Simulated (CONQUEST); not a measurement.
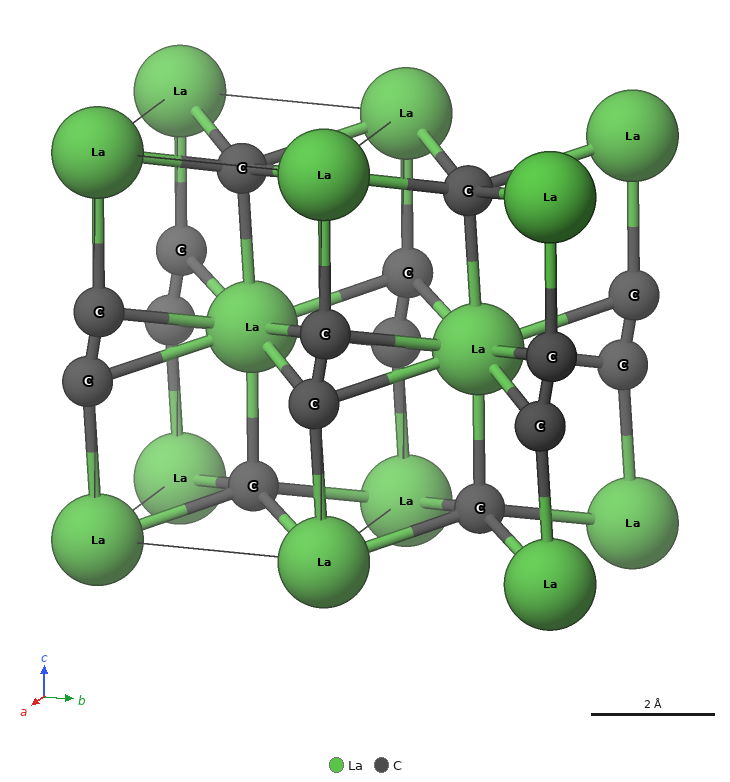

Fig. 1: The structure as given in the input (ball-and-stick view of the cell of the calculation, repeated 1 × 2 × 1, seen slightly off an axis). Near neighbours in the crystal (not all of them lie inside the picture): La has 10 C at 2.67 to 3.02 Å; C has 1 C at 1.20 Å and 5 La at 2.67 to 3.02 Å.

# Run report: LaC2, converge calculation

- system: LaC2 (P1, 6 atoms in the cell)
- method: Kohn-Sham DFT of a periodic cell, PBE, PseudoDojo NC PBE, no spin polarisation (CONQUEST 1.3)

The structure derives from an entry of the Crystallography Open Database. It belongs to a series of runs on one base structure; here: grid_cutoff = 100.

## Input file
```
IO.Title LaC2
IO.Coordinates coords.dat
IO.FractionalAtomicCoords T
IO.Iprint 2
IO.Iprint_init 1
General.NumberOfSpecies 2
General.PseudopotentialType hamann
AtomMove.TypeOfRun static
AtomMove.FullStress T
Grid.GridCutoff 100
DM.SolutionMethod diagon
Diag.MPMesh T
Diag.GammaCentred T
Diag.MPMeshX 5
Diag.MPMeshY 5
Diag.MPMeshZ 3
Diag.kT 0.00183747
minE.SCTolerance 1e-6
SC.MaxIters 100
IO.AtomChargeOutput T
%block ChemicalSpeciesLabel
1 138.910 La
2 12.010 C
%endblock
```

Machine: 1 thread of AMD EPYC (Zen 5), 24 GiB of memory available, shared host.

Launched with:
```bash
OMP_NUM_THREADS=1 Conquest
```

## What the program printed
```
Simulation cell dimensions:     7.4342 a0 x     7.4342 a0 x    12.4193 a0

      Atomic coordinates (a0)
         Atom         X         Y         Z  Species
            1    3.4695    3.7155    6.1127        1
            2    7.1866    7.4326   12.3224        1
            3    3.6183    3.8190    1.0526        2
            4    7.3354    0.1019    7.2622        2
            5    3.7107    3.4781   11.2279        2
            6    7.4278    7.1952    5.0183        2

         Monkhorst-Pack mesh:   5 x   5 x   3 gamma-centred
        This calculation includes non-local pseudopotentials,
         with a maximum core radius of      9.40181504

    Job title: LaC2
    Job to be run: static calculation

    Ground state search:
      Support functions represented with PAO basis
      1:1 PAO to SF mapping
      Non-spin-polarised electrons
      Solving for the K matrix using diagonalisation
      Using Fermi-Dirac smearing

    Integration grid size:     36 x   36 x   60

    Integration grid spacing:  0.207 a0 x 0.207 a0 x 0.207 a0

    Number of species:  2
    --------------------------------------------------------
    |   #  mass (au)  Charge (e)  SF Rad (a0)  NSF  Label  |
    --------------------------------------------------------
    |   1    138.910      11.000        9.728   13  La     |
    |   2     12.010       4.000        6.624    9  C      |
    --------------------------------------------------------
          SCF tolerance:                 0.00000100
          SCF iterations:               100

    The functional used will be GGA PBE96

           radial cut-off to be used is taken to be max PAO cut-off radius for this species:    9.401815

           greatest ang. mom. for making density from PAOs:  2

           radial cut-off to be used is taken to be max PAO cut-off radius for this species:    6.247137

           greatest ang. mom. for making density from PAOs:  2
    Minimum blocs/proc is     1215. Maximum blocs/proc is     1215
    set_atom_dens: In set_atomic_density, electrons :      38.000000000000
 matrix_size & matrix_size_padH =           62          62

    Screened ion int: energy:     -63.246909572192 Ha

    new_SC_potl: Starting.  Tolerance:  0.10000E-05

    PulayMixSC: Starting Pulay mixing, A_up =  0.500 A_dn =  0.500
    PulayMixSC: Spin non-polarised calculation.
          Harris-Foulkes Energy            :       -94.338201226457585 Ha
          GroundState Energy (E-(1/2)TS)   :       -94.338402838658894 Ha
          Free Energy (E-TS)               :       -94.338604450860203 Ha
          DFT Total Energy                 :       -93.914218910017723 Ha
          Total number of electrons        :        37.999999999999041
    PulayMixSC: Pulay iteration     1 residual:              0.66378E-02
          Harris-Foulkes Energy            :       -94.162206218712896 Ha
          GroundState Energy (E-(1/2)TS)   :       -94.162609872446779 Ha
          Free Energy (E-TS)               :       -94.163013526180649 Ha
          DFT Total Energy                 :       -94.137386402843461 Ha
          Total number of electrons        :        38.000033350842770
    PulayMixSC: Pulay iteration     2 residual:              0.24323E-02
          Harris-Foulkes Energy            :       -94.152380743879860 Ha
          GroundState Energy (E-(1/2)TS)   :       -94.152744145760948 Ha
          Free Energy (E-TS)               :       -94.153107547642037 Ha
          DFT Total Energy                 :       -94.151347257445792 Ha
          Total number of electrons        :        38.000051543632352
    PulayMixSC: Pulay iteration     3 residual:              0.10017E-02
          Harris-Foulkes Energy            :       -94.151669876235658 Ha
          GroundState Energy (E-(1/2)TS)   :       -94.152047381178789 Ha
          Free Energy (E-TS)               :       -94.152424886121921 Ha
          DFT Total Energy                 :       -94.151514986644059 Ha
          Total number of electrons        :        38.000072968809519
    PulayMixSC: Pulay iteration     4 residual:              0.12852E-03
          Harris-Foulkes Energy            :       -94.151619879017005 Ha
          GroundState Energy (E-(1/2)TS)   :       -94.151992828821250 Ha
          Free Energy (E-TS)               :       -94.152365778625509 Ha
          DFT Total Energy                 :       -94.151612547454562 Ha
          Total number of electrons        :        38.000072404809970
    PulayMixSC: Pulay iteration     5 residual:              0.31816E-04
          Harris-Foulkes Energy            :       -94.151618493587634 Ha
          GroundState Energy (E-(1/2)TS)   :       -94.151991331176092 Ha
          Free Energy (E-TS)               :       -94.152364168764535 Ha
          DFT Total Energy                 :       -94.151616826052688 Ha
          Total number of electrons        :        38.000073295604196
    PulayMixSC: Pulay iteration     6 residual:              0.13701E-04
          Harris-Foulkes Energy            :       -94.151616927581699 Ha
          GroundState Energy (E-(1/2)TS)   :       -94.151989904328701 Ha
          Free Energy (E-TS)               :       -94.152362881075703 Ha
          DFT Total Energy                 :       -94.151616923877214 Ha
          Total number of electrons        :        38.000074686595767
    PulayMixSC: Pulay iteration     7 residual:              0.15233E-05
          Harris-Foulkes Energy            :       -94.151617365296147 Ha
          GroundState Energy (E-(1/2)TS)   :       -94.151990324592177 Ha
          Free Energy (E-TS)               :       -94.152363283888192 Ha
          DFT Total Energy                 :       -94.151617364853905 Ha
          Total number of electrons        :        38.000073736527774
    PulayMixSC: Pulay iteration     8 residual:              0.56060E-06
    PulayMixSC: Reached SCF tolerance of  0.56060E-06 after      8 iterations
      | Number of electrons      =        38.000074
      |* band energy as 2Tr[K.H] =       -26.471547534855386 Ha
      |  screened ion-ion energy =       -63.246909572191726 Ha
      |  Ha correction           =        -0.908558465161206 Ha
      |  XC correction           =        -3.524603413740615 Ha
      | GS Energy as E-(1/2)TS   =       -94.151990324592177 Ha
      | Free Energy as E-TS      =       -94.152363283888192 Ha
      |* Harris-Foulkes energy   =       -94.151617365296147 Ha
      |* DFT total energy        =       -94.151617364853905 Ha
      |  estimated accuracy      =        -0.000000000442242 Ha

    force: Forces on atoms (Ha/a0)
    force:  Atom   X              Y              Z
    force:     1   0.0154511753  -0.0055395485   0.0024790190
    force:     2   0.0154511753  -0.0055395485   0.0024790190
    force:     3  -0.0133694152   0.0248708268   0.2273781189
    force:     4  -0.0133694152   0.0248708268   0.2273781189
    force:     5  -0.0016220952  -0.0192281977  -0.2293865008
    force:     6  -0.0016220952  -0.0192281977  -0.2293865008

    force: Maximum force :        0.22938650(Ha/a0) on atom         5 in z direction
    force: Force Residual:        0.18776244 Ha/a0
    force: Total stress:         -3.03455279     0.96011687     1.92261707 GPa
                             0.96011687    -4.09089186    -6.84040908
                             1.92261707    -6.84040908   -47.11748303
    force: Average pressure:     18.08097589 GPa

    force: Finished force
    get_E_and_F: Change in energy during last step of electronic optimisation: -0.43771E-06

    BIBLIOGRAPHY: Please consider citing the following references in the conquest.bib file

    CONQUEST:         Bowler2002pt, Miyazaki2004, Nakata2020
    Basis:            Bowler2019
    DM:               Bowler:2006xr
    Pseudopotentials: Hamann2013, Bowler2019
    XC functional:    Perdew1996
```

## File coords.dat
```
    7.4341825743     0.0000000000     0.0000000000
    0.0000000000     7.4341825743     0.0000000000
    0.0000000000     0.0000000000    12.4192800910
6
  0.4666960000   0.4997820000   0.4921980000 1 T T T
  0.9666960000   0.9997820000   0.9921980000 1 T T T
  0.4867070000   0.5137050000   0.0847530000 2 T T T
  0.9867070000   0.0137050000   0.5847530000 2 T T T
  0.4991360000   0.4678520000   0.9040730000 2 T T T
  0.9991360000   0.9678520000   0.4040730000 2 T T T
```

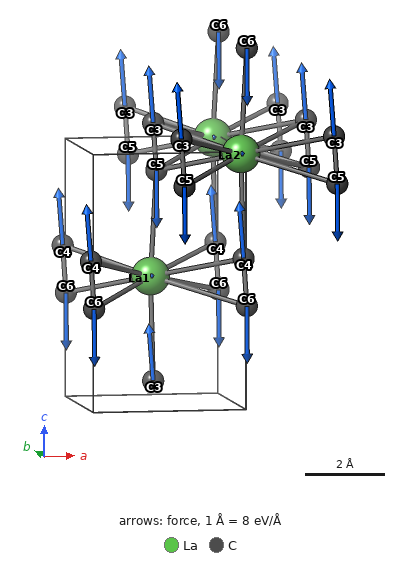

Fig. 2: Forces on the atoms as blue arrows (ball-and-stick view of the cell of the calculation, seen slightly off an axis; bonded neighbours outside the cell are drawn too; atoms are numbered from 1 in the order of the input). The largest act on C5, C6 (11.84 eV/Å); C3, C4 (11.78 eV/Å). The geometry is not a stationary point of this energy.

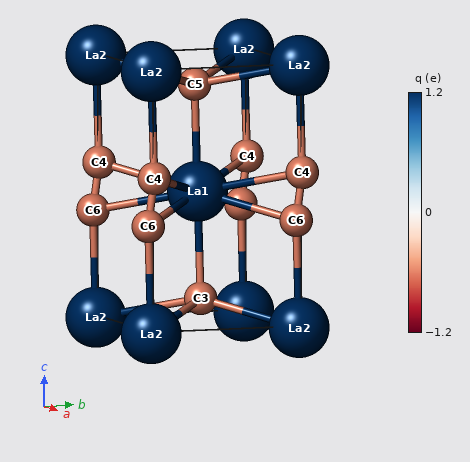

Fig. 3: Mulliken charges, as the colour of each atom (ball-and-stick view of the cell of the calculation, seen slightly off an axis; atoms are numbered from 1 in the order of the input). By element: La +1.18 and C −0.59 e.

## Summary

```json
{"quantity": "outcome", "value": "converged"}
{"quantity": "space group (tolerance 0.01 Å)", "value": "P1 (1)"}
{"quantity": "electrons treated", "value": "38"}
{"quantity": "free energy", "value": "−2562.0163 eV"}
{"quantity": "Fermi energy of the self-consistent step", "value": "−6.398 eV"}
{"quantity": "gap on the k-point mesh", "value": "none (metallic)"}
{"quantity": "pressure", "value": "18.08 GPa"}
{"quantity": "largest force (length of the vector)", "value": "11.837 eV/Å"}
{"quantity": "wall time", "value": "26 s"}
{"quantity": "peak memory", "value": "0.67 GiB"}
```

Points of doubt noted for this run: small atomic basis.
